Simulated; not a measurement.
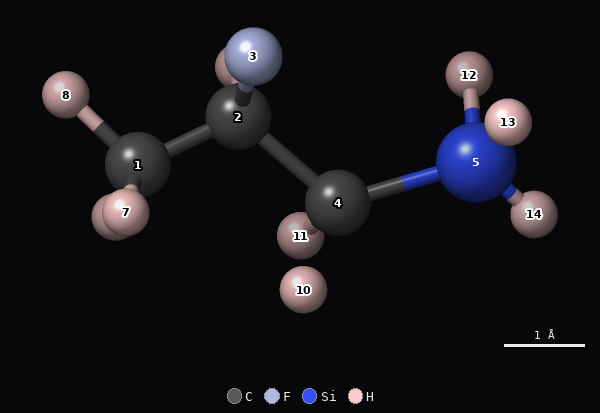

The input geometry (ball-and-stick view, seen at a tilt; atoms are numbered from 1 in the order of the input). Sticks are drawn by distance; a stretched bond gets none, so the picture shows separate pieces. Bond lengths as drawn: C–C 1.42 to 1.66 Å, C–F 1.46 Å, C–H 1.10 to 1.27 Å, C–Si 1.82 Å and H–Si 1.04 to 1.37 Å.

**Single-point calculation of C3H9FSi (charge −1)**

The run: single-point calculation of C3H9FSi, charge −1, multiplicity 2. Method and program: ROKS revPBE-d3bj/aug-cc-pVDZ.

The geometry was changed on purpose from one at this level: PBE0-D4/def2-TZVP.

Output
```
Functional definition: revPBE
  name "revPBE"
  cite "Zhang & Yang, Phys. Rev. Lett. 80, 890 (1998) doi:10.1103/PhysRevLett.80.890"
  cite "Perdew, Burke & Ernzerhof, Phys. Rev. Lett. 77, 3865 (1996) doi:10.1103/PhysRevLett.77.3865"
  parameter kappa = 1.245
  parameter beta = 0.06672455060314922
  exchange = pbe_x(kappa = kappa, mu = beta*pi^2/3)
  correlation = pbe_c(beta = beta)
707 factors; integrals over basis functions are off by at most 2.5e-1 eV
mean field evaluation 1: about -13830.4896 eV, gradient 6.3e1 eV
mean field evaluation 2: about -13830.4826 eV, gradient 6.3e1 eV
mean field evaluation 4: about -13841.4089 eV, gradient 1.7e1 eV
mean field evaluation 8: about -13842.5636 eV, gradient 6.1e-1 eV
mean field evaluation 16: about -13842.4343 eV, gradient 1.5e0 eV
mean field evaluation 32: about -13842.6333 eV, gradient 1.8e-4 eV
mean field evaluation 64: about -13842.3248 eV, gradient 1.6e0 eV
mean field evaluation 96: about -13842.6076 eV, gradient 4.9e-2 eV
mean field evaluation 128: about -13830.0343 eV, gradient 6.4e1 eV
mean field -13842.63327861 eV, -508.7073901149 hartree, gradient 4.8e-6 eV, S^2 0.750000; 12 other end points of the search recorded, 0 dependent functions left out
reference -13842.63340221 eV, -508.7073946573 hartree; 26, 25 occupied and 174, 175 virtual orbitals, 707 factors
Total energy: -13843.38640317 eV, -508.7350669323 hartree
```

The run was set up as follows.

Input file
```yaml
crystal:
  periodic: [false, false, false]
  atoms:
    - {symbol: C, position_ang: [-1.744773, 0.795989, 0.636153]}
    - {symbol: C, position_ang: [-0.420221, 0.826865, 0.131340]}
    - {symbol: F, position_ang: [0.374682, 1.181573, 1.305736]}
    - {symbol: C, position_ang: [0.125381, -0.648455, -0.406417]}
    - {symbol: Si, position_ang: [1.863179, -0.951575, -0.847189]}
    - {symbol: H, position_ang: [-2.484491, 0.498676, -0.128772]}
    - {symbol: H, position_ang: [-1.933372, 0.148649, 1.565394]}
    - {symbol: H, position_ang: [-2.132790, 1.982798, 0.872731]}
    - {symbol: H, position_ang: [-0.337887, 1.554709, -0.718620]}
    - {symbol: H, position_ang: [-0.570801, -1.583294, 0.416678]}
    - {symbol: H, position_ang: [-0.682678, -0.635155, -1.196830]}
    - {symbol: H, position_ang: [2.111762, 0.214531, -1.530989]}
    - {symbol: H, position_ang: [2.827161, -0.997947, 0.686695]}
    - {symbol: H, position_ang: [2.107093, -1.780175, -1.417815]}
basis:
  gaussian: {orbitals: aug-cc-pVDZ, fitting: {mean_field: cc-pVTZ-jkfit}, nuclear_model: gaussian}
total_charge: -1
magnetization: {spin_polarized: false, initial_magnetization: 1}
hamiltonian: {xc: {name: revPBE}, dispersion: d3bj}
```

Launch command:
```bash
dft run in.yaml --threads 4 --pin off --events-out ev --progress --plain --max-ram 10444MiB
```

Key numbers

- outcome: converged
- total energy: −13843.3864 eV
- mean-field energy: −13842.6334 eV
- dispersion energy: −0.7530 eV
- ⟨S²⟩: 0.750
- SCF solution under orbital rotations: stable
- hardware: 4 threads of Intel Xeon @ 2.80GHz, 23 GiB of memory available, shared host
- wall time: 27 s (CPU time 1.7 min)
- peak memory: 0.54 GiB
